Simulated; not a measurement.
Single-point calculation of BC6 (part 1 of 3)

System: BC6 (slab, 7 atoms in the cell).
Method: DFT PBE+D3(BJ), scalar-relativistic, plane waves, PAW, spin-polarised.

The structure derives from an entry of the Crystallography Open Database. It belongs to a series of runs on one base structure; here: B lifted by +1.20 A from its best place. Figures and captions count atoms from 1; the log counts them from 0 in places.

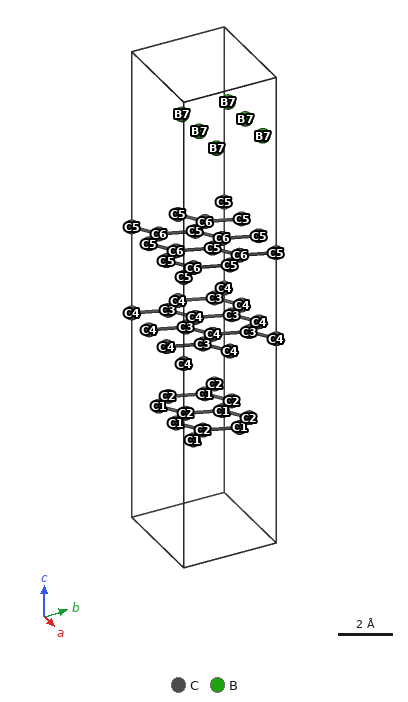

**Figure 1.** The structure (ball-and-stick view of the 3 × 2 repeat of the cell, with the vacuum cut short, seen slightly off an axis; atoms are numbered from 1 in the order of the input).

**Input**
```yaml
crystal:
  lattice:
    - [2.4650495083, 0.0, 0.0]
    - [-1.2325247541, 2.1347954957, 0.0]
    - [0.0, 0.0, 25.6987123411]
  atoms:
    - { symbol: C, position: [0.6666666667, 0.3333333334, 0.3307558716] }
    - { symbol: C, position: [0.3333333333, 0.6666666667, 0.330818521] }
    - { symbol: C, position: [0.3333333333, 0.6666666667, 0.4610562199] }
    - { symbol: C, position: [0.0, 0.0, 0.4611188691] }
    - { symbol: C, position: [0.0, 0.0, 0.5913565681] }
    - { symbol: C, position: [0.6666666667, 0.3333333334, 0.5914192174] }
    - { symbol: B, position: [0.6666666667, 0.8333333334, 0.7628181786], spin: 1.0 }
basis:
  ecutwfc: 420
kpoints:
  mp_grid: { grid: [12, 12, 1] }
hamiltonian:
  xc: pbe
  dispersion: d3bj
scf:
  occupations: { method: gaussian, width: 0.05 }
output:
  forces: true
  stress: true
  eigenvalues: true
  populations: true
  write_density: true
  write_potential: true
  elf: true
  volumetric_format: npy
magnetization:
  spin_polarized: true
efield:
  axis: 3
  dipole_correction: true
  ramp_width: 0.04
```

Run on 1 thread of AMD EPYC (Zen 3), 64 GiB of memory available, shared host.

Run as:
```bash
dft run input.yaml --threads 1 --pin off --max-ram 2560MiB --backend cpu --events-out ev --progress --plain --runs-dir out
```

**Log**
```
Engine: dft, x86_64-unknown-linux-gnu
Pseudopotentials: kind: paw
Pseudopotential: C, paw, valence charge 4, recommended cutoff 420 eV (normal), C.paw
Pseudopotential: B, paw, valence charge 3, recommended cutoff 420 eV (normal), B.paw
Functional definition: PBE
  parameter kappa = 0.804
  parameter beta = 0.06672455060314922
  exchange = pbe_x(kappa = kappa, mu = beta*pi^2/3)
  correlation = pbe_c(beta = beta)
Crystal: 7 atoms, lattice volume = 135.236 Å³
Basis set: ecut = 420 eV, 2551 PW (Γ), exchange–correlation on 36×36×360 points (8 copies of the dense FFT grid, shifted against one another)
Bands: 21, of which v1, the nominal top of the filled ones, is band 14 counted from 1 (13 counted from 0)
Symmetry: 2 space group operations
k-points: 43 of 144 (time reversal used)
Non-local potential: C, projectors of the file, l = 0: 2, l = 1: 2, l = 2: 1
Non-local potential: B, projectors of the file, l = 0: 2, l = 1: 2, l = 2: 1
PAW form: soft (Blöchl's): semilocal exchange-correlation on the pseudo side does not see the compensation charge
PAW one-centre angular grid: C, 110 points (default); XC on 64 Gauss nodes
PAW one-centre angular grid: B, 110 points (default); XC on 64 Gauss nodes
Starting moments: Σ|m| = 1 μB on 1 of 7 sites
Initial wavefunctions: pseudopotential atomic-orbital guess
Functional: x = pbe(κ = 0.804, μ = 0.2195149727645171), c = pbe(β = 0.06672455060314922)
```

Timing: the PBE+D3(BJ) single point behind this (7 atoms in its input) took 67 s of wall time on one thread of AMD EPYC 7R43 (Zen 3). The machine was shared with other jobs. The program was a development build.
